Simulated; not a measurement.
# B₂H₄O: one molecule under many settings

How do the results and run time of B₂H₄O respond when the settings are drawn wide?

Program: an electronic-structure code, Gaussian basis. Level of theory: the settings change from run to run. These are calculated values, not measurements.

## 1. The geometry

An earlier PBE0-D4 in a triple-zeta def2 set relaxation fixed the geometry.

SMILES `BOB`, 7 atoms, charge 0, spin multiplicity 1.

Atoms are counted from 1 here; the program's logs count them from 0.

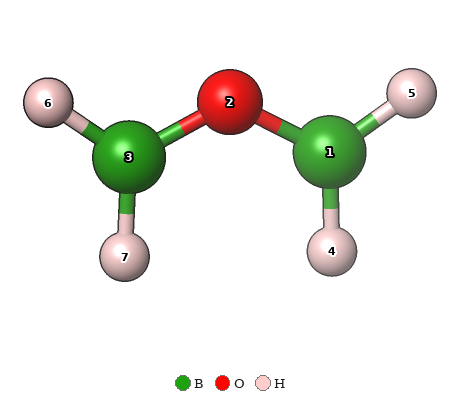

The structure; boron green, oxygen red, hydrogen pink; atoms are numbered from 1 in the order of the file.

## 2. PBE-QIDH/aug-cc-pVDZ

Set apart from the defaults: charge +1, multiplicity 2, coordinates scaled by 1.05.

Input file in.yaml:

```yaml
crystal:
  periodic: [false, false, false]
  atoms:
    - {symbol: B, position_ang: [-1.112751, 0.225064, -0.555339]}
    - {symbol: O, position_ang: [-0.171419, 0.481516, 0.495238]}
    - {symbol: B, position_ang: [1.101678, -0.165271, 0.623569]}
    - {symbol: H, position_ang: [-0.836584, -0.620330, -1.446858]}
    - {symbol: H, position_ang: [-2.190057, 0.869186, -0.535884]}
    - {symbol: H, position_ang: [1.821359, 0.163733, 1.598083]}
    - {symbol: H, position_ang: [1.452139, -1.025506, -0.226688]}
basis:
  gaussian: {orbitals: aug-cc-pVDZ}
total_charge: 1
magnetization: {spin_polarized: true, initial_magnetization: 1}
hamiltonian: {xc: {name: PBE-QIDH}}
```

The run is started by

```console
$ dft run in.yaml --threads 4 --pin off --events-out ev --progress --plain --max-ram 10444MiB
```

Log:

```text
Functional definition: PBE-QIDH
  name "PBE-QIDH"
  cite "Brémond, Sancho-García, Pérez-Jiménez & Adamo, J. Chem. Phys. 141, 031101 (2014) doi:10.1063/1.4890314"
  cite "Perdew, Burke & Ernzerhof, Phys. Rev. Lett. 77, 3865 (1996) doi:10.1103/PhysRevLett.77.3865"
  parameter a = 3^(-1/3)
  parameter c = 1/3
  exchange = (1 - a)*pbe_x + a*exact_x
  correlation = (1 - c)*pbe_c + c*(mp2_os + mp2_ss)
1011 factors; integrals over basis functions are off by at most 5.6e-4 eV
mean field evaluation 1: about -3434.9287 eV, gradient 4.9e1 eV
mean field evaluation 2: about -3434.9252 eV, gradient 4.9e1 eV
mean field evaluation 4: about -3443.6227 eV, gradient 1.1e1 eV
mean field evaluation 8: about -3444.1869 eV, gradient 2.1e-1 eV
mean field evaluation 16: about -3444.4061 eV, gradient 2.0e0 eV
mean field evaluation 32: about -3442.0406 eV, gradient 2.0e1 eV
mean field -3445.33753820 eV, -126.6138191951 hartree, gradient 1.6e-6 eV, S^2 0.769055; 3 other end points of the search recorded, 0 dependent functions left out
3 core orbitals not correlated: weight in the atoms' cores, before any rotation towards them, 1.000 or more for the frozen orbitals, at most 0.000 for the correlated occupied ones
reference -3445.33755096 eV, -126.6138196640 hartree; 8, 7 occupied and 94, 95 virtual orbitals, 1011 factors
second order -10.70136199 eV of doubles, -0.00000000 eV of singles
Total energy: -3448.90467162 eV, -126.7449089305 hartree
```

It took 3.1 s on 4 threads of Intel Xeon Platinum 8259CL at 2.50GHz, shared host.

⟨S²⟩ 0.769.

## 3. PBE-QIDH/cc-pVDZ

Options: multiplicity 3, atoms shaken by 0.08 Å, high accuracy.

Input file in.yaml:

```yaml
crystal:
  periodic: [false, false, false]
  atoms:
    - {symbol: B, position_ang: [-1.073969, 0.355614, -0.641627]}
    - {symbol: O, position_ang: [-0.135502, 0.404613, 0.432516]}
    - {symbol: B, position_ang: [0.995852, -0.209269, 0.545173]}
    - {symbol: H, position_ang: [-0.756994, -0.628888, -1.467827]}
    - {symbol: H, position_ang: [-2.144289, 0.785206, -0.514987]}
    - {symbol: H, position_ang: [1.827179, 0.122216, 1.598714]}
    - {symbol: H, position_ang: [1.397793, -0.960501, -0.191187]}
basis:
  gaussian: {orbitals: cc-pVDZ}
magnetization: {spin_polarized: true, initial_magnetization: 2}
hamiltonian: {xc: {name: PBE-QIDH}}
accuracy: high
output: {forces: true}
```

Launched as before.

Log:

```text
Functional definition: PBE-QIDH
  name "PBE-QIDH"
  cite "Brémond, Sancho-García, Pérez-Jiménez & Adamo, J. Chem. Phys. 141, 031101 (2014) doi:10.1063/1.4890314"
  cite "Perdew, Burke & Ernzerhof, Phys. Rev. Lett. 77, 3865 (1996) doi:10.1103/PhysRevLett.77.3865"
  parameter a = 3^(-1/3)
  parameter c = 1/3
  exchange = (1 - a)*pbe_x + a*exact_x
  correlation = (1 - c)*pbe_c + c*(mp2_os + mp2_ss)
1421 factors; integrals over basis functions are off by at most 2.8e-9 eV
mean field evaluation 1: about -3448.1883 eV, gradient 1.9e1 eV
mean field evaluation 2: about -3448.2697 eV, gradient 1.9e1 eV
mean field evaluation 4: about -3450.4420 eV, gradient 2.0e0 eV
mean field evaluation 8: about -3450.5180 eV, gradient 4.3e-1 eV
mean field evaluation 16: about -3450.8360 eV, gradient 4.1e-1 eV
mean field evaluation 32: about -3450.6002 eV, gradient 1.7e0 eV
mean field -3450.85063965 eV, -126.8164219365 hartree, gradient 2.7e-8 eV, S^2 2.012955; 2 other end points of the search recorded, 0 dependent functions left out
3 core orbitals not correlated: weight in the atoms' cores, before any rotation towards them, 1.000 or more for the frozen orbitals, at most 0.000 for the correlated occupied ones
reference -3450.85064067 eV, -126.8164219740 hartree; 9, 7 occupied and 50, 52 virtual orbitals, 1421 factors
second order -11.19532077 eV of doubles, -0.00000000 eV of singles
the calculation of the forces begins
Total energy: -3454.58241426 eV, -126.9535621239 hartree
Atom 0 at    -1.073969     0.355614    -0.641627 Å, force     1.212046     1.087306     0.270642 eV/Å
Atom 1 at    -0.135502     0.404613     0.432516 Å, force    -1.555224    -0.689280    -1.955098 eV/Å
Atom 2 at     0.995852    -0.209269     0.545173 Å, force     3.533286     1.535119     4.589997 eV/Å
Atom 3 at    -0.756994    -0.628888    -1.467827 Å, force    -0.514618     0.287255     0.706759 eV/Å
Atom 4 at    -2.144289     0.785206    -0.514987 Å, force    -1.486630    -0.147069    -0.242910 eV/Å
Atom 5 at     1.827179     0.122216     1.598714 Å, force    -1.798089    -0.560056    -1.899439 eV/Å
Atom 6 at     1.397793    -0.960501    -0.191187 Å, force     0.609227    -1.513275    -1.469951 eV/Å
Dipole moment:     0.086622    -0.245751    -0.047635 e Å
```

It took 7.5 s on 4 threads of Intel Xeon Platinum 8259CL at 2.50GHz, shared host.

Largest force 5.992 eV/Å, dipole 1.27 D, ⟨S²⟩ 2.013.

## 4. PBE0/ANO-RCC-VTZP

Input file in.yaml:

```yaml
crystal:
  periodic: [false, false, false]
  atoms:
    - {symbol: B, position_ang: [-1.059763, 0.214347, -0.528894]}
    - {symbol: O, position_ang: [-0.163257, 0.458586, 0.471655]}
    - {symbol: B, position_ang: [1.049218, -0.157401, 0.593875]}
    - {symbol: H, position_ang: [-0.796746, -0.590791, -1.377960]}
    - {symbol: H, position_ang: [-2.085768, 0.827796, -0.510366]}
    - {symbol: H, position_ang: [1.734628, 0.155936, 1.521984]}
    - {symbol: H, position_ang: [1.382989, -0.976672, -0.215894]}
basis:
  gaussian: {orbitals: ANO-RCC-VTZP}
hamiltonian: {xc: {name: PBE0}}
```

The command is unchanged.

Log:

```text
Functional definition: PBE0
  name "PBE0"
  cite "Adamo & Barone, J. Chem. Phys. 110, 6158 (1999) doi:10.1063/1.478522"
  cite "Perdew, Burke & Ernzerhof, Phys. Rev. Lett. 77, 3865 (1996) doi:10.1103/PhysRevLett.77.3865"
  parent pbe
  parameter a = 0.25
  parameter kappa = 0.804
  parameter beta = 0.06672455060314922
  exchange = (1 - a)*pbe_x(kappa = kappa, mu = beta*pi^2/3) + a*exact_x
  correlation = pbe_c(beta = beta)
992 factors; their error is unknown
mean field evaluation 1: about -3461.8943 eV, gradient 4.2e1 eV
mean field evaluation 2: about -3457.3256 eV, gradient 6.6e1 eV
mean field evaluation 4: about -3464.8761 eV, gradient 1.1e0 eV
mean field evaluation 8: about -3464.8807 eV, gradient 1.9e-1 eV
mean field -3464.88080419 eV, -127.3320209734 hartree, gradient 8.1e-5 eV, S^2 0.000000; 0 other end points of the search recorded, 0 dependent functions left out
reference -3464.88084049 eV, -127.3320223075 hartree; 11, 11 occupied and 135, 135 virtual orbitals, 992 factors
Total energy: -3464.88084049 eV, -127.3320223075 hartree
Relativity: scalar
```

Wall time 1.4 s (4 threads of Intel Xeon Platinum 8259CL at 2.50GHz, shared host).

## 5. HF/def2-SVP

Options: charge +1, multiplicity 2, atoms shaken by 0.03 Å.

Input file in.yaml:

```yaml
crystal:
  periodic: [false, false, false]
  atoms:
    - {symbol: B, position_ang: [-1.086467, 0.214007, -0.529192]}
    - {symbol: O, position_ang: [-0.119449, 0.495962, 0.481543]}
    - {symbol: B, position_ang: [1.014054, -0.151503, 0.594192]}
    - {symbol: H, position_ang: [-0.857460, -0.578058, -1.410350]}
    - {symbol: H, position_ang: [-2.078541, 0.811998, -0.538145]}
    - {symbol: H, position_ang: [1.713735, 0.192546, 1.494060]}
    - {symbol: H, position_ang: [1.430017, -1.020931, -0.178546]}
basis:
  gaussian: {orbitals: def2-SVP}
total_charge: 1
magnetization: {spin_polarized: true, initial_magnetization: 1}
hamiltonian: {xc: {name: HF}}
output: {forces: true}
```

Launched as before.

Log:

```text
Functional definition: HF
  name "HF"
  cite "Fock, Z. Phys. 61, 126 (1930) doi:10.1007/BF01340294"
  parent pbe
  exchange = exact_x
  correlation = 0
621 factors; integrals over basis functions are off by at most 9.4e-4 eV
mean field evaluation 1: about -3424.6938 eV, gradient 3.9e1 eV
mean field evaluation 2: about -3424.7678 eV, gradient 3.9e1 eV
mean field evaluation 4: about -3431.2660 eV, gradient 3.6e0 eV
mean field evaluation 8: about -3431.6399 eV, gradient 5.4e-1 eV
mean field evaluation 16: about -3431.6911 eV, gradient 2.5e-1 eV
mean field evaluation 32: about -3431.2908 eV, gradient 2.6e0 eV
mean field evaluation 64: about -3431.3054 eV, gradient 2.5e0 eV
mean field evaluation 96: about -3431.5842 eV, gradient 1.1e0 eV
mean field evaluation 128: about -3431.4429 eV, gradient 1.6e0 eV
mean field -3431.73197252 eV, -126.1138238787 hartree, gradient 2.0e-5 eV, S^2 0.781367; 2 other end points of the search recorded, 0 dependent functions left out
the calculation of the forces begins
reference -3431.73197252 eV, -126.1138238787 hartree; 11, 10 occupied and 51, 52 virtual orbitals, 621 factors
Total energy: -3431.73197252 eV, -126.1138238787 hartree
Atom 0 at    -1.086467     0.214007    -0.529192 Å, force    -1.704310     0.875508    -0.675754 eV/Å
Atom 1 at    -0.119449     0.495962     0.481543 Å, force     0.247121    -2.401547    -2.545522 eV/Å
Atom 2 at     1.014054    -0.151503     0.594192 Å, force     1.309357     0.786314     1.562248 eV/Å
Atom 3 at    -0.857460    -0.578058    -1.410350 Å, force     0.559783     0.119220     0.737018 eV/Å
Atom 4 at    -2.078541     0.811998    -0.538145 Å, force    -0.576951     0.450476     0.338278 eV/Å
Atom 5 at     1.713735     0.192546     1.494060 Å, force     0.581282    -0.117361     0.495547 eV/Å
Atom 6 at     1.430017    -1.020931    -0.178546 Å, force    -0.416280     0.287391     0.088186 eV/Å
Dipole moment:     0.243464    -0.223248    -0.036829 e Å
```

It took 0.95 s on 4 threads of Intel Xeon Platinum 8259CL at 2.50GHz, shared host.

Largest force 3.508 eV/Å, ⟨S²⟩ 0.781.

## 6. SVWN5/aug-cc-pVDZ

Set apart from the defaults: multiplicity 3, a point charge of 1.00 e beside it.

Input file in.yaml:

```yaml
crystal:
  periodic: [false, false, false]
  atoms:
    - {symbol: B, position_ang: [-1.059763, 0.214347, -0.528894]}
    - {symbol: O, position_ang: [-0.163257, 0.458586, 0.471655]}
    - {symbol: B, position_ang: [1.049218, -0.157401, 0.593875]}
    - {symbol: H, position_ang: [-0.796746, -0.590791, -1.377960]}
    - {symbol: H, position_ang: [-2.085768, 0.827796, -0.510366]}
    - {symbol: H, position_ang: [1.734628, 0.155936, 1.521984]}
    - {symbol: H, position_ang: [1.382989, -0.976672, -0.215894]}
basis:
  gaussian: {orbitals: aug-cc-pVDZ, point_charges: [{charge: 1.00, position_ang: [4.442, 0.551, -0.313]}]}
magnetization: {spin_polarized: true, initial_magnetization: 2}
hamiltonian: {xc: {name: SVWN5}}
output: {forces: true}
```

The command is unchanged.

Log:

```text
Functional definition: SVWN5
  name "SVWN5"
  cite "Dirac, Proc. Camb. Phil. Soc. 26, 376 (1930) doi:10.1017/S0305004100016108"
  cite "Slater, Phys. Rev. 81, 385 (1951) doi:10.1103/PhysRev.81.385"
  cite "Vosko, Wilk & Nusair, Can. J. Phys. 58, 1200 (1980) doi:10.1139/p80-159"
  exchange = slater_x
  correlation = vwn5_c
825 factors; their error is unknown
mean field evaluation 1: about -3421.9707 eV, gradient 3.9e1 eV
mean field evaluation 2: about -3367.7391 eV, gradient 1.1e2 eV
mean field evaluation 4: about -3426.5690 eV, gradient 2.4e1 eV
mean field evaluation 8: about -3431.2147 eV, gradient 1.7e0 eV
mean field evaluation 16: about -3431.2265 eV, gradient 2.5e-3 eV
mean field evaluation 32: about -3431.1822 eV, gradient 7.1e-1 eV
mean field -3431.22647560 eV, -126.0952472095 hartree, gradient 3.3e-5 eV, S^2 2.001032; 6 other end points of the search recorded, 0 dependent functions left out
the calculation of the forces begins
reference -3431.22654703 eV, -126.0952498344 hartree; 12, 10 occupied and 93, 95 virtual orbitals, 825 factors
Total energy: -3431.22654703 eV, -126.0952498344 hartree
Atom 0 at    -1.059763     0.214347    -0.528894 Å, force     0.012524     1.391912     1.953493 eV/Å
Atom 1 at    -0.163257     0.458586     0.471655 Å, force    -0.063415    -1.884247    -2.847804 eV/Å
Atom 2 at     1.049218    -0.157401     0.593875 Å, force     0.649224     1.537694     0.889621 eV/Å
Atom 3 at    -0.796746    -0.590791    -1.377960 Å, force    -0.006841    -0.345336    -0.471507 eV/Å
Atom 4 at    -2.085768     0.827796    -0.510366 Å, force    -0.718561     0.267635    -0.221080 eV/Å
Atom 5 at     1.734628     0.155936     1.521984 Å, force     0.645395    -0.223551     0.710354 eV/Å
Atom 6 at     1.382989    -0.976672    -0.215894 Å, force     0.332183    -0.692543    -0.184030 eV/Å
Dipole moment:    -1.518291    -0.247367    -0.104168 e Å
```

Run time: 1.6 s. Hardware: 4 threads of Intel Xeon Platinum 8259CL at 2.50GHz, shared host.

Largest force 3.415 eV/Å, dipole 7.41 D, ⟨S²⟩ 2.001.

(Continued in part 2 of 2.)
